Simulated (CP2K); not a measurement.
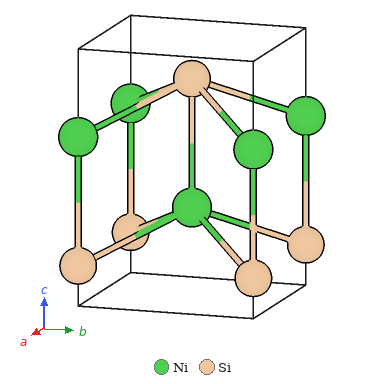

System: SiNi, space group Pmmn (No. 59). The picture shows the conventional cell.

Structure:
```yaml
crystal:
  lattice:
    - [2.94277, 0.00000, 0.00000]
    - [0.00000, 3.28033, 0.00000]
    - [0.00000, 0.00000, 4.67745]
  atoms:
    - { symbol: Ni, position: [0.50000, 0.50000, 0.34250] }
    - { symbol: Ni, position: [0.00000, 0.00000, 0.65750] }
    - { symbol: Si, position: [0.50000, 0.50000, 0.84314] }
    - { symbol: Si, position: [0.00000, 0.00000, 0.15686] }
```

How it was computed, with CP2K 2026.2: DFT in Gaussian orbitals with a plane-wave density, collinear spins; energies at scaled volumes of the given cell, shape and fractions fixed, counted from the fit's minimum, third-order Birch-Murnaghan fit. Level: PBEsol, collinear spin.

| setting | value |
| --- | --- |
| k mesh | 9×8×6 |
| occupations | Fermi–Dirac |
| smearing width | 0.05 eV |
| potentials | GTH PBE with UZH TZVP basis (short range sets on d metals) |
| density cutoff | 8163 eV |
| program settings | ngrids 4, basis sets Ni TZVP-MOLOPT-SR-GTH-q18, basis sets Si TZVP-MOLOPT-PBE-GTH-q4, cutoff ry 600 Ry, rel cutoff ry 60 Ry |

Describe the result: the energy and pressure against volume. The volume takes the values 10.61, 10.84, 11.06, 11.29, 11.51, 11.74, 11.97 Å³/atom.

A third-order Birch–Murnaghan fit gives V0 = 11.37 Å³/atom, B0 = 199 GPa and B′ = 4.7. The energy is 35.64 meV/atom at volume 10.61 Å³/atom and 17.69 meV/atom at 11.97 Å³/atom; the lowest computed point is at volume 11.29 Å³/atom (0.37 meV/atom). The pressure falls from 16.20 GPa at volume 10.61 Å³/atom to −9.08 GPa at 11.97 Å³/atom, and changes sign near 11.37 Å³/atom.

| volume (Å³/atom) | energy (meV/atom) | pressure (GPa) |
| --- | --- | --- |
| 10.61 | 35.64 | 16.20 |
| 10.84 | 16.72 | 10.76 |
| 11.06 | 5.46 | 5.84 |
| 11.29 | 0.37 | 1.47 |
| 11.51 | 1.11 | −2.45 |
| 11.74 | 7.07 | −5.95 |
| 11.97 | 17.69 | −9.08 |

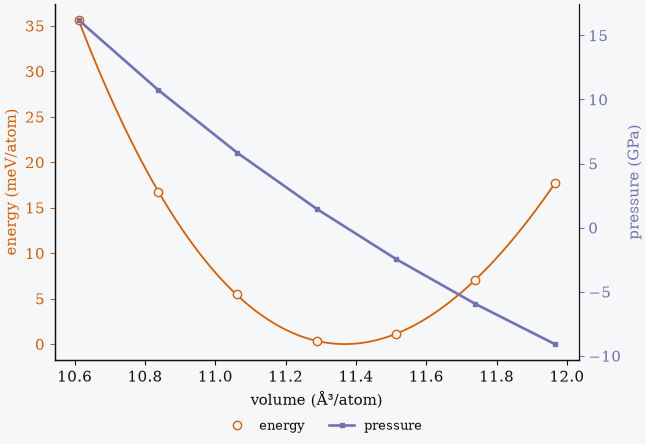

Keep in mind: shape and atomic fractions are frozen while scaling, which makes layered, chain and framework solids too stiff.

Time and hardware: the PBEsol equation of state behind this (4 atoms in its input) needed 8 min on 4 threads of Arm Neoverse V1. The host was shared with other jobs, which can slow a run.
